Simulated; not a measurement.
**BN (F-43m): vanadium_B, q = 0**

How does the lattice of BN (F-43m) respond to vanadium_B at charge 0, and which states lie at the filling edge? The model is a cell of 64 host atoms with 1 B taken out and 1 V put in.

Main program and level: unnamed code; plane-wave PAW DFT, PBE; relaxation and single points of a defect supercell.

## (1) Starting point

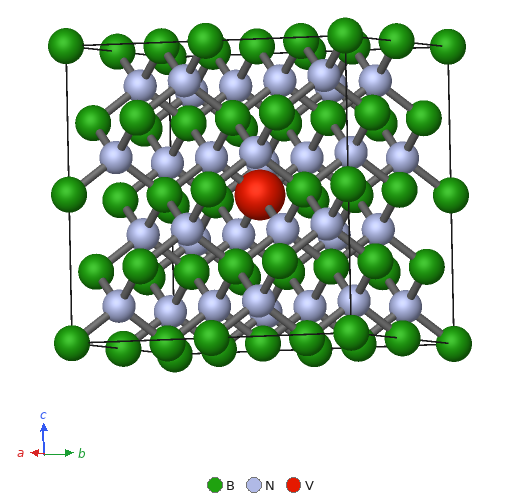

The cell as given, slightly off an axis (boron green, nitrogen light blue, vanadium red). Bonds to atoms that aren't drawn are left out. Some periodic images of atoms are drawn too.

The cell holds 64 atoms: 31 B, 32 N and 1 V. Cell: a = 7.249 Å, b = 7.249 Å, c = 7.249 Å, α = 90.0°, β = 90.0°, γ = 90.0°. It derives from BN (space group F-43m). Nearest the centre at fractional (0.500, 0.500, 0.500): V57 at 0.00 Å, N8 at 1.57 Å, N46 at 1.57 Å, N31 at 1.57 Å, N53 at 1.57 Å, B42 at 2.56 Å, B28 at 2.56 Å, B27 at 2.56 Å.

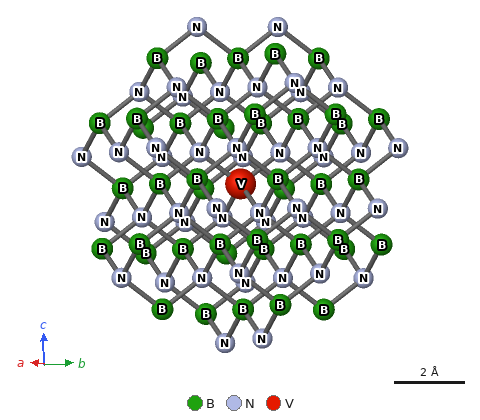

The atoms within 5 Å of the centre.

Coordinates:

```xyz
64
Lattice="7.2493 0.0000 0.0000 0.0000 0.0000 -7.2493 0.0000 7.2493 0.0000" Properties=species:S:1:pos:R:3 pbc="T T T"
B     0.0000    0.0000    0.0000
B     0.0000    1.8123   -1.8123
B     1.8123    1.8123    0.0000
B     1.8123    0.0000   -1.8123
N     0.9062    2.7185   -0.9062
N     0.9062    0.9062   -2.7185
N     2.7185    0.9062   -0.9062
N     2.7185    2.7185   -2.7185
B     0.0000    3.6247    0.0000
B     0.0000    5.4370   -1.8123
B     1.8123    5.4370    0.0000
B     1.8123    3.6247   -1.8123
N     0.9062    6.3432   -0.9062
N     0.9062    4.5308   -2.7185
N     2.7185    4.5308   -0.9062
N     2.7185    6.3432   -2.7185
B     0.0000    0.0000   -3.6247
B     0.0000    1.8123   -5.4370
B     1.8123    1.8123   -3.6247
B     1.8123    0.0000   -5.4370
N     0.9062    2.7185   -4.5308
N     0.9062    0.9062   -6.3432
N     2.7185    0.9062   -4.5308
N     2.7185    2.7185   -6.3432
B     0.0000    3.6247   -3.6247
B     0.0000    5.4370   -5.4370
B     1.8123    5.4370   -3.6247
B     1.8123    3.6247   -5.4370
N     0.9062    6.3432   -4.5308
N     0.9062    4.5308   -6.3432
N     2.7185    4.5308   -4.5308
N     2.7185    6.3432   -6.3432
B     3.6247    0.0000    0.0000
B     3.6247    1.8123   -1.8123
B     5.4370    1.8123    0.0000
B     5.4370    0.0000   -1.8123
N     4.5308    2.7185   -0.9062
N     4.5308    0.9062   -2.7185
N     6.3432    0.9062   -0.9062
N     6.3432    2.7185   -2.7185
B     3.6247    3.6247    0.0000
B     3.6247    5.4370   -1.8123
B     5.4370    5.4370    0.0000
B     5.4370    3.6247   -1.8123
N     4.5308    6.3432   -0.9062
N     4.5308    4.5308   -2.7185
N     6.3432    4.5308   -0.9062
N     6.3432    6.3432   -2.7185
B     3.6247    0.0000   -3.6247
B     3.6247    1.8123   -5.4370
B     5.4370    1.8123   -3.6247
B     5.4370    0.0000   -5.4370
N     4.5308    2.7185   -4.5308
N     4.5308    0.9062   -6.3432
N     6.3432    0.9062   -4.5308
N     6.3432    2.7185   -6.3432
V     3.6247    3.6247   -3.6247
B     3.6247    5.4370   -5.4370
B     5.4370    5.4370   -3.6247
B     5.4370    3.6247   -5.4370
N     4.5308    6.3432   -4.5308
N     4.5308    4.5308   -6.3432
N     6.3432    4.5308   -4.5308
N     6.3432    6.3432   -6.3432
```

Known beforehand: the electronic dielectric constant, 4.61, and the static one, 6.97, from a response run on this crystal (DFPT, PBE) at that run's own cell.

The cell's shortest repeat is 7.2 Å.

Spin is on, and the cell's moment is fixed at 2 μB.

## (2) Geometry, PBE

Random displacements of about 0.05 Å break the site symmetry at the start, so that the relaxation can reach a distorted minimum if there is one. Forces are taken at the zone centre alone. The moment is locked at 2 μB to get this spin state; other moments, where tried, are runs of their own.

File q0_M2.relax_smeared/input.yaml:

```yaml
crystal:
  lattice:
    - [7.24934979, 0.0, 0.0]
    - [0.0, 0.0, -7.24934979]
    - [0.0, 7.24934979, 0.0]
  atoms:
    - { symbol: B, position: [0.0, 0.0, 0.0] }
    - { symbol: B, position: [0.0, 0.25, 0.25] }
    - { symbol: B, position: [0.25, 0.0, 0.25] }
    - { symbol: B, position: [0.25, 0.25, 0.0] }
    - { symbol: "N", position: [0.125, 0.125, 0.375] }
    - { symbol: "N", position: [0.125, 0.375, 0.125] }
    - { symbol: "N", position: [0.375, 0.125, 0.125] }
    - { symbol: "N", position: [0.375, 0.375, 0.375] }
    - { symbol: B, position: [0.0, 0.0, 0.5] }
    - { symbol: B, position: [0.0, 0.25, 0.75] }
    - { symbol: B, position: [0.25, 0.0, 0.75] }
    - { symbol: B, position: [0.25, 0.25, 0.5] }
    - { symbol: "N", position: [0.125, 0.125, 0.875] }
    - { symbol: "N", position: [0.125, 0.375, 0.625] }
    - { symbol: "N", position: [0.375, 0.125, 0.625] }
    - { symbol: "N", position: [0.375, 0.375, 0.875] }
    - { symbol: B, position: [0.0, 0.5, 0.0] }
    - { symbol: B, position: [0.0, 0.75, 0.25] }
    - { symbol: B, position: [0.25, 0.5, 0.25] }
    - { symbol: B, position: [0.25, 0.75, 0.0] }
    - { symbol: "N", position: [0.125, 0.625, 0.375] }
    - { symbol: "N", position: [0.125, 0.875, 0.125] }
    - { symbol: "N", position: [0.375, 0.625, 0.125] }
    - { symbol: "N", position: [0.375, 0.875, 0.375] }
    - { symbol: B, position: [0.0, 0.5, 0.5] }
    - { symbol: B, position: [0.0, 0.75, 0.75] }
    - { symbol: B, position: [0.25, 0.5, 0.75] }
    - { symbol: B, position: [0.25, 0.75, 0.5] }
    - { symbol: "N", position: [0.125, 0.625, 0.875] }
    - { symbol: "N", position: [0.125, 0.875, 0.625] }
    - { symbol: "N", position: [0.375, 0.625, 0.625] }
    - { symbol: "N", position: [0.375, 0.875, 0.875] }
    - { symbol: B, position: [0.5, 0.0, 0.0] }
    - { symbol: B, position: [0.5, 0.25, 0.25] }
    - { symbol: B, position: [0.75, 0.0, 0.25] }
    - { symbol: B, position: [0.75, 0.25, 0.0] }
    - { symbol: "N", position: [0.625, 0.125, 0.375] }
    - { symbol: "N", position: [0.625, 0.375, 0.125] }
    - { symbol: "N", position: [0.875, 0.125, 0.125] }
    - { symbol: "N", position: [0.875, 0.375, 0.375] }
    - { symbol: B, position: [0.5, 0.0, 0.5] }
    - { symbol: B, position: [0.5, 0.25, 0.75] }
    - { symbol: B, position: [0.75, 0.0, 0.75] }
    - { symbol: B, position: [0.75, 0.25, 0.5] }
    - { symbol: "N", position: [0.625, 0.125, 0.875] }
    - { symbol: "N", position: [0.625, 0.375, 0.625] }
    - { symbol: "N", position: [0.875, 0.125, 0.625] }
    - { symbol: "N", position: [0.875, 0.375, 0.875] }
    - { symbol: B, position: [0.5, 0.5, 0.0] }
    - { symbol: B, position: [0.5, 0.75, 0.25] }
    - { symbol: B, position: [0.75, 0.5, 0.25] }
    - { symbol: B, position: [0.75, 0.75, 0.0] }
    - { symbol: "N", position: [0.625, 0.625, 0.375] }
    - { symbol: "N", position: [0.625, 0.875, 0.125] }
    - { symbol: "N", position: [0.875, 0.625, 0.125] }
    - { symbol: "N", position: [0.875, 0.875, 0.375] }
    - { symbol: V, position: [0.5, 0.5, 0.5], spin: 2.0 }
    - { symbol: B, position: [0.5, 0.75, 0.75] }
    - { symbol: B, position: [0.75, 0.5, 0.75] }
    - { symbol: B, position: [0.75, 0.75, 0.5] }
    - { symbol: "N", position: [0.625, 0.625, 0.875] }
    - { symbol: "N", position: [0.625, 0.875, 0.625] }
    - { symbol: "N", position: [0.875, 0.625, 0.625] }
    - { symbol: "N", position: [0.875, 0.875, 0.875] }
  host:
    repeats: [2, 2, 2]
    atoms:
      - { symbol: B, position: [0.0, 0.0, 0.0] }
      - { symbol: B, position: [0.0, 0.5, 0.5] }
      # ... 6 more atoms of the perfect host
basis:
  ecutwfc: 420
  xc_grid: 2
hamiltonian:
  xc: pbe
kpoints:
  mp_grid: { grid: [1, 1, 1] }
magnetization:
  spin_polarized: true
  initial_magnetization: 2
  spin_locking: { lock_magnetization: hard }
scf:
  occupations: { method: fermi_dirac, width: 0.01 }
  max_iter: 60
output:
  forces: true
  charged_corrections:
    epsilon: 4.61
    static_epsilon: 6.97
    defect_position: [0.5, 0.5, 0.5]
relax:
  f_tol: 0.01
  max_steps: 80
  random_displacement: { amplitude: 0.05, seed: 5162 }
checkpoint:
  write: "../q0_M2.relax_smeared.run"
  compress: false
  write_wavefunctions: true
  write_every: 100000
```

Command:

```sh
$ dft run input.yaml --threads 4 --pin off --max-ram 9420MiB --backend cpu --events-out ev --progress --plain --runs-dir out
```

Numbers of over 12 decimals in the logs are rounded to 6 here.

Log:

```text
[... repeated set-up lines and file paths are left out, and long positions are rounded to six places ...]
Engine: dft, aarch64-unknown-linux-gnu
Pseudopotentials: kind: paw
Pseudopotential: B, paw, valence charge 3, recommended cutoff 420 eV (normal), B.paw
Pseudopotential: N, paw, valence charge 5, recommended cutoff 420 eV (normal), N.paw
Pseudopotential: V, paw, valence charge 13, recommended cutoff 420 eV (normal), V.paw
Functional definition: PBE
  parameter kappa = 0.804
  parameter beta = 0.066725
  exchange = pbe_x(kappa = kappa, mu = beta*pi^2/3)
  correlation = pbe_c(beta = beta)
Crystal: 64 atoms, lattice volume = 380.976 Å³
Basis set: ecut = 420 eV, 7441 PW (Γ), exchange–correlation on 100×100×100 points (8 copies of the dense FFT grid, shifted against one another)
Bands: 198, of which v1, the nominal top of the filled ones, is band 133 counted from 1 (132 counted from 0)
Symmetry: 1 space group operations
k-points: 1
Non-local potential: B, projectors of the file, l = 0: 2, l = 1: 2, l = 2: 1
Non-local potential: N, projectors of the file, l = 0: 2, l = 1: 2, l = 2: 1
Non-local potential: V, projectors of the file, l = 0: 3, l = 1: 2, l = 2: 3, l = 3: 1
PAW form: soft (Blöchl's): semilocal exchange-correlation on the pseudo side does not see the compensation charge
PAW one-centre angular grid: B, 110 points (default); XC on 64 Gauss nodes
PAW one-centre angular grid: N, 110 points (default); XC on 64 Gauss nodes
PAW one-centre angular grid: V, 590 points (default); XC on 64 Gauss nodes
Initial density: superposition of atomic densities (chi_scale 0.1, normalization cell, long waves kept (reshape's long-wave potential 0.25 eV rms))
Starting moments: Σ|m| = 2 μB on 1 of 64 sites
Initial wavefunctions: pseudopotential atomic-orbital guess
Functional: x = pbe(κ = 0.804, μ = 0.219515), c = pbe(β = 0.066725)
SCF iter   1: F=—  HF=-20105.260793 eV  |F-HF|=—  |Δ(HF+E_count)|=         —  Δρ=7.99e-2 (↑7.92e-2 ↓7.99e-2)  dr2=8.76e1  dr2_m=2.25e-1  M=2.000 μB ∫|m|=2.109 μB  β_m=0.30  ethr=3.10e-3  ⟨swp⟩=6.0  Hψ=1487  notcnv=0  defer=103
preconditioner: auto → Resta (q_TF=auto, 2.570 Å⁻¹)  ε∞=4.0  [insulator: Δε(μ)=1.085 eV  Ē_g=17.752 eV  σ=0.010 eV  W_gap=1.00  n_scr=92 (ndim 8)  ℏωp=30.6 eV  f_vac=0.000  D(μ)=0.00/eV (n_scr^D=0)  ε∞_Penn≈4.0]
spin=Collinear: Resta preconditioning applied to the charge; magnetization (m = ρ↑ − ρ↓) channel mixes plain (no charge-response kernel on spin).
SCF iter   2: F=—  HF=-20091.804131 eV  |F-HF|=—  |Δ(HF+E_count)|=    1.35e1  Δρ=4.92e-2 (↑4.81e-2 ↓4.92e-2)  dr2=3.27e1  dr2_m=1.16e-1  M=2.000 μB ∫|m|=2.133 μB  β_m=0.51  ethr=3.10e-3  ⟨swp⟩=3.0  Hψ=742  notcnv=0  defer=119
SCF iter   3: F=—  HF=-20089.933539 eV  |F-HF|=—  |Δ(HF+E_count)|=    1.87e0  Δρ=1.52e-2 (↑1.48e-2 ↓1.52e-2)  dr2=2.36e0  dr2_m=4.52e-2  M=2.000 μB ∫|m|=2.193 μB  β_m=0.67  ethr=3.10e-3  ⟨swp⟩=3.0  Hψ=718  notcnv=0  defer=117
SCF iter   4: F=—  HF=-20090.159425 eV  |F-HF|=—  |Δ(HF+E_count)|=   2.26e-1  Δρ=3.29e-3 (↑2.54e-3 ↓3.29e-3)  dr2=1.35e-1  dr2_m=2.00e-3  M=2.000 μB ∫|m|=2.182 μB  β_m=0.68  ethr=8.86e-4  ⟨swp⟩=3.5  Hψ=736  notcnv=0  defer=117
SCF iter   5: F=—  HF=-20090.159239 eV  |F-HF|=—  |Δ(HF+E_count)|=         —  Δρ=3.52e-3 (↑3.52e-3 ↓1.11e-3)  dr2=5.27e-2  dr2_m=9.11e-3  M=2.000 μB ∫|m|=2.175 μB  β_m=0.68  ethr=5.07e-5  ⟨swp⟩=4.5  Hψ=725  notcnv=0  defer=116
Mixer restart at iter 5: flushing history
SCF iter   6: F=—  HF=-20090.182064 eV  |F-HF|=—  |Δ(HF+E_count)|=   2.28e-2  Δρ=7.74e-4 (↑7.74e-4 ↓5.84e-4)  dr2=4.65e-3  dr2_m=1.08e-4  M=2.000 μB ∫|m|=2.181 μB  β_m=0.63  ethr=1.98e-5  ⟨swp⟩=4.0  Hψ=694  notcnv=0  defer=116
SCF iter   7: F=—  HF=-20090.180399 eV  |F-HF|=—  |Δ(HF+E_count)|=   1.67e-3  Δρ=7.06e-4 (↑7.06e-4 ↓2.58e-4)  dr2=2.77e-3  dr2_m=3.37e-4  M=2.000 μB ∫|m|=2.179 μB  β_m=0.71  ethr=1.75e-6  ⟨swp⟩=3.0  Hψ=719  notcnv=0  defer=116
SCF iter   8: F=—  HF=-20090.181506 eV  |F-HF|=—  |Δ(HF+E_count)|=   1.11e-3  Δρ=2.14e-4 (↑2.14e-4 ↓1.11e-4)  dr2=2.05e-4  dr2_m=3.30e-5  M=2.000 μB ∫|m|=2.180 μB  β_m=0.75  ethr=1.04e-6  ⟨swp⟩=2.5  Hψ=677  notcnv=0  defer=116
SCF iter   9: F=—  HF=-20090.181689 eV  |F-HF|=—  |Δ(HF+E_count)|=   1.83e-4  Δρ=4.11e-5 (↑4.11e-5 ↓3.96e-5)  dr2=9.64e-6  dr2_m=1.29e-6  M=2.000 μB ∫|m|=2.180 μB  β_m=0.87  ethr=7.71e-8  ⟨swp⟩=2.5  Hψ=677  notcnv=0  defer=116
SCF iter  10: F=—  HF=-20090.181709 eV  |F-HF|=—  |Δ(HF+E_count)|=   1.93e-5  Δρ=1.36e-5 (↑1.36e-5 ↓1.22e-5)  dr2=1.57e-6  dr2_m=4.89e-8  M=2.000 μB ∫|m|=2.180 μB  β_m=0.74  ethr=3.62e-9  ⟨swp⟩=2.0  Hψ=654  notcnv=0  defer=116
SCF iter  11: F=-20090.181710 eV  HF=-20090.181710 eV  |F-HF|=7.05e-8  |Δ(HF+E_count)|=   9.62e-7  Δρ=4.41e-6 (↑4.41e-6 ↓1.60e-6)  dr2=1.35e-7  dr2_m=1.08e-8  M=2.000 μB ∫|m|=2.180 μB  ethr=5.90e-10  ⟨swp⟩=2.0  Hψ=1065  notcnv=0
SCF 1 converged in 11 iterations: F = -20090.181710 eV  dr2 = 1.35e-7
  greatest PAW one-centre occupation: 1.005 electrons in one spin orbital (limit 2), on the V atom at site 56 (counted from 0), in its partial waves of l = 1
relax step   1: F+E_penalty+E_count = -20090.18170962 eV  Δ(F+E_penalty+E_count) = +0.000e0 eV  max|allowed force component| = 1.268e1 eV/Å  Δτ_max = 0.0000 Å  (11 SCF iters, dr2 threshold 2.50e-6 eV, accepted)
[... the SCF cycles and remarks between the steps are left out from here to the last step ...]
relax step   2: F+E_penalty+E_count = -20098.36933654 eV  Δ(F+E_penalty+E_count) = -8.188e0 eV  max|allowed force component| = 5.724e0 eV/Å  Δτ_max = 0.1496 Å  (8 SCF iters, dr2 threshold 1.00e-4 eV, accepted)
relax step   3: F+E_penalty+E_count = -20100.95893186 eV  Δ(F+E_penalty+E_count) = -2.590e0 eV  max|allowed force component| = 4.710e-1 eV/Å  Δτ_max = 0.1813 Å  (7 SCF iters, dr2 threshold 1.00e-4 eV, accepted)
relax step   4: F+E_penalty+E_count = -20100.99094475 eV  Δ(F+E_penalty+E_count) = -3.201e-2 eV  max|allowed force component| = 2.357e-2 eV/Å  Δτ_max = 0.0194 Å  (7 SCF iters, dr2 threshold 1.39e-5 eV, accepted)
SCF iter   1: F=—  HF=-20100.991096 eV  |F-HF|=—  |Δ(HF+E_count)|=         —  Δρ=7.01e-5 (↑7.01e-5 ↓6.43e-5)  dr2=6.03e-5  dr2_m=6.80e-7  M=2.000 μB ∫|m|=2.194 μB  β_m=0.65  ethr=2.44e-7  ⟨swp⟩=4.0  Hψ=913  notcnv=0  defer=119
SCF iter   2: F=—  HF=-20100.991068 eV  |F-HF|=—  |Δ(HF+E_count)|=   2.80e-5  Δρ=2.63e-5 (↑2.63e-5 ↓2.36e-5)  dr2=5.39e-6  dr2_m=1.20e-7  M=2.000 μB ∫|m|=2.194 μB  β_m=0.50  ethr=2.27e-8  ⟨swp⟩=2.0  Hψ=720  notcnv=0  defer=119
SCF iter   3: F=—  HF=-20100.991071 eV  |F-HF|=—  |Δ(HF+E_count)|=   2.96e-6  Δρ=1.29e-5 (↑1.29e-5 ↓1.23e-5)  dr2=1.35e-6  dr2_m=2.37e-8  M=2.000 μB ∫|m|=2.194 μB  β_m=0.69  ethr=2.03e-9  ⟨swp⟩=2.0  Hψ=660  notcnv=0  defer=119
SCF iter   4: F=—  HF=-20100.991075 eV  |F-HF|=—  |Δ(HF+E_count)|=   3.62e-6  Δρ=4.93e-6 (↑4.29e-6 ↓4.93e-6)  dr2=4.94e-7  dr2_m=2.18e-9  M=2.000 μB ∫|m|=2.194 μB  β_m=0.85  ethr=5.09e-10  ⟨swp⟩=2.0  Hψ=662  notcnv=0  defer=119
SCF iter   5: F=—  HF=-20100.991076 eV  |F-HF|=—  |Δ(HF+E_count)|=   1.05e-6  Δρ=2.17e-6 (↑2.17e-6 ↓1.59e-6)  dr2=4.24e-8  dr2_m=3.75e-9  M=2.000 μB ∫|m|=2.194 μB  β_m=0.92  ethr=1.86e-10  ⟨swp⟩=2.5  Hψ=674  notcnv=0  defer=119
SCF iter   6: F=-20100.991076 eV  HF=-20100.991076 eV  |F-HF|=1.25e-8  |Δ(HF+E_count)|=   8.11e-9  Δρ=1.11e-6 (↑1.11e-6 ↓9.65e-7)  dr2=1.50e-8  dr2_m=8.14e-11  M=2.000 μB ∫|m|=2.194 μB  ethr=1.59e-11  ⟨swp⟩=2.0  Hψ=1199  notcnv=0
SCF 5 converged in 6 iterations: F = -20100.991076 eV  dr2 = 1.50e-8
relax step   5: F+E_penalty+E_count = -20100.99107587 eV  Δ(F+E_penalty+E_count) = -1.311e-4 eV  max|allowed force component| = 1.232e-3 eV/Å  Δτ_max = 0.0009 Å  (6 SCF iters, accepted)
NSCF: frozen V_eff on 1 k-points
the band table was solved once a step of the walk had ended and its energy, with any forces and stress, was formed, with the checks that follow a solve (2063 applications of the Hamiltonian). They found nothing against the state; [...]
SCF converged after 6 iterations
Stability checked in part: among states of this total moment the steps that led to this state did not find it unstable. No probe was made; neither looks for a lower state of another moment (fixed_total_moment; see scf.lower_state_search)
Magnetization: 2.0000 μB (134.0000 up, 132.0000 down)
Absolute magnetization: 2.1961 μB (∫|ρ↑−ρ↓|, with the PAW one-centre terms)
Spin contamination: 0.0091 ħ² per cell (⟨S²⟩ above its minimum at these occupations)
Per-site moments (μB) at R_I (Å): [(-6.201983914369196e-6, 0.647141), (0.000141173, 0.643427), (0.000141329, 0.643419), [... 61 left out ...]
Free energy (F): -20100.991076 eV
Harris-Foulkes:  -20100.991076 eV  (|F-HF|=1.25e-8)
Internal energy: -20100.991076 eV  (E = F + TS)
E sigma→0 (E₀):  -20100.991076 eV
Fermi energy:    14.757776 (↑ 14.757776, ↓ 13.520784) eV
--- Per-component energies (eV) ---
  E_band       = 736.929753
  E_kinetic    = 6260.198516
  E_local      = -6921.619386  (includes V_loc(G=0)·N_el)
  E_nonlocal   = 1763.208215
  E_hartree    = 2206.364368
  E_xc         = -3093.297771
  E_vxc        = -3852.779326  (∫ρ·V_xc dr)
  E_paw        = -7649.049625  (= ΣΔE_a)
  E_vpaw       = -924.809958  (= ΣTr[D̂ρ^β])
  E_aug_tail   = 0.003556  (compensation charges beyond the density's cutoff)
  E_ewald      = -12666.798948
  E_smearing   = -0.000000  (= −TS)
  E_closure    = 0.000000  (closes the sum)
  Σ components = -20100.991076   (vs F -20100.991076, Δ=0.00e0)
--- Forces (eV/Å), atoms counted from 1 ---
  atom   1  B      0.00000203    -0.00033443     0.00012771
  atom   2  B     -0.00004036    -0.00013037     0.00035626
  [... 5 atoms left out ...]
  atom   8  N     -0.00061196    -0.00037491     0.00060406
  [... 3 atoms left out ...]
  atom  12  B      0.00012858    -0.00052149    -0.00064402
  [... 6 atoms left out ...]
  atom  19  B      0.00040975     0.00097725     0.00061784
  [... 7 atoms left out ...]
  atom  27  B     -0.00034557    -0.00023536    -0.00056381
  [... 3 atoms left out ...]
  atom  31  N     -0.00123241     0.00001764    -0.00048864
  [... 10 atoms left out ...]
  atom  42  B      0.00022146    -0.00002097     0.00046055
  [... 1 atom left out ...]
  atom  44  B     -0.00042355     0.00067880    -0.00060483
  [... 1 atom left out ...]
  atom  46  N      0.00077196    -0.00010512     0.00051005
  [... 6 atoms left out ...]
  atom  53  N      0.00096164    -0.00036479    -0.00045810
  [... 3 atoms left out ...]
  atom  57  V      0.00059435     0.00054927     0.00047130
  [... 7 atoms left out ...]
  max |Σ_I F_I| component: 3.74e-5 eV/Å
--- Band table (eV) ---
  k-point 0 ↑: bands = ["-50.3786", "-24.5005", "-24.5005", "-24.5004", [... 190 left out ...] "23.6199", "23.8523", "24.0242", "24.0242"]
  k-point 0 ↓: bands = ["-48.6642", "-22.8273", "-22.8272", "-22.8269", [... 190 left out ...] "23.6275", "23.9252", "24.0365", "24.0365"]
--- Relaxed structure (5 steps of the walk, 5 accepted, 0 SCFs on fresh bases) ---
  F+E_penalty+E_count = -20100.99107587 eV   max|allowed force component| = 1.232e-3 eV/Å
  atoms:
    - { symbol: B, position: [0.000201, -0.000429, -6.03396276494845e-5] }
    - { symbol: B, position: [-0.000794, 0.248880, 0.249246] }
    [... 5 atoms left out ...]
    - { symbol: N, position: [0.354914, 0.354287, 0.354650] }
    [... 3 atoms left out ...]
    - { symbol: B, position: [0.245426, 0.244792, 0.497039] }
    [... 6 atoms left out ...]
    - { symbol: B, position: [0.245422, 0.496675, 0.245156] }
    [... 7 atoms left out ...]
    - { symbol: B, position: [0.245430, 0.502467, 0.754716] }
    [... 3 atoms left out ...]
    - { symbol: N, position: [0.354919, 0.644856, 0.645227] }
    [... 10 atoms left out ...]
    - { symbol: B, position: [0.503098, 0.244800, 0.754712] }
    [... 1 atom left out ...]
    - { symbol: B, position: [0.754973, 0.244797, 0.502836] }
    [... 1 atom left out ...]
    - { symbol: N, position: [0.645477, 0.354296, 0.645219] }
    [... 6 atoms left out ...]
    - { symbol: N, position: [0.645483, 0.644854, 0.354652] }
    [... 3 atoms left out ...]
    - { symbol: V, position: [0.500189, 0.499578, 0.499930] }
    [... 7 atoms left out ...]
```

The job ended after 21 s (4 threads of Arm Neoverse V2, shared host; peak memory 0.8 GiB).

[end of part 1 of 2]

[Logs are printed without paths, hosts, clocks, repeated set-up lines and the standing remarks that a program may print on its own settings, such as how far it seeks lower states.]

[Hosts, paths, dates, database ids (printed as entryN), source tags and the programs' standing remarks are cut or masked in the printed files.]

[A defect's name tells the site on which it was built; relaxed atoms can leave that site.]

[For some hosts the program warned that the k-mesh of the response run may be too coarse for force constants and the static dielectric constant; such warnings are not shown here.]
